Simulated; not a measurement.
## Li2O (Fm-3m): refractive index against wavelength

The refractive index of Li2O (Fm-3m) below the direct gap (5.31 eV on the mesh) is read from one computed spectrum, n = √(Re ε).

The structure is cubic, space group Fm-3m (No. 225). Conventional cell: a = 4.610 Å, b = 4.610 Å, c = 4.610 Å, α = 90.00°, β = 90.00°, γ = 90.00°. O on site a has 8 Li at 2.00 Å as nearest neighbours. Around Li on site c lie 4 O at 2.00 Å.

Method: PBE, independent particles, k-mesh 12×12×12 with interpolation inside its cells, Gaussian parameter 0.15 eV.

Launch of the response step: `dft run input.yaml --threads 4 --pin off --max-ram 8192MiB --backend cpu --events-out ev --progress --plain --runs-dir out`. The run took 2 s, on 4 threads of Arm Neoverse V2 (shared host).

| wavelength (nm) | photon energy E (eV) | n |
| --- | --- | --- |
| 850 | 1.459 | 1.7426 |
| 700 | 1.771 | 1.7500 |
| 633 | 1.959 | 1.7552 |
| 532 | 2.331 | 1.7676 |
| 450 | 2.755 | 1.7855 |
| 405 | 3.061 | 1.8015 |
| 365 | 3.397 | ? |

In the single-oscillator model n² − 1 = E₀E_d/(E₀² − E²), so 1/(n² − 1) = E₀/E_d − E²/(E₀E_d) is linear in E².

Working, on the rows shown:

| x = E² (eV²) | y = 1/(n² − 1) |
| --- | --- |
| 2.12762 | 0.491001 |
| 3.13716 | 0.484848 |
| 3.83641 | 0.480601 |
| 5.43137 | 0.470719 |
| 7.59115 | 0.457036 |
| 9.37179 | 0.445355 |

Means: x̄ = 5.2493, ȳ = 0.47159. Σ(x − x̄)(y − ȳ) = -0.2437, Σ(x − x̄)² = 38.71. Slope = -0.2437 / 38.71 = -0.006296; intercept = ȳ − slope · x̄ = 0.50464. Turned back into n, the line misses the rows shown by at most 0.0004.

Fill in the last column of the withheld row.

At x = 11.538 the line gives y = 0.432, that is 1.8207. The run gave 1.8224, so the extrapolation is off by 0.0017, 2 % of the range in the table.

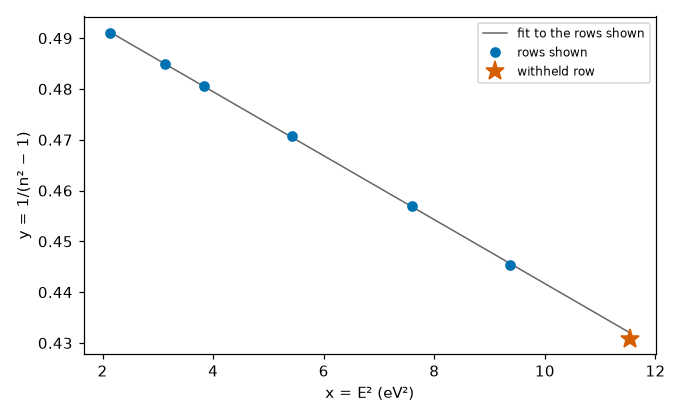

Refitted with all rows, the slope is -0.006383 and the intercept 0.50501. These give E₀ = √(intercept/−slope) = 8.89 eV and E_d = E₀/intercept = 17.6 eV; E₀ is 1.7 times the direct gap. The electronic limit at long wavelengths, without lattice vibrations, is n = √(1 + 1/intercept) = 1.726. Excitons are left out and so are local fields; PBE gaps are as a rule too small.
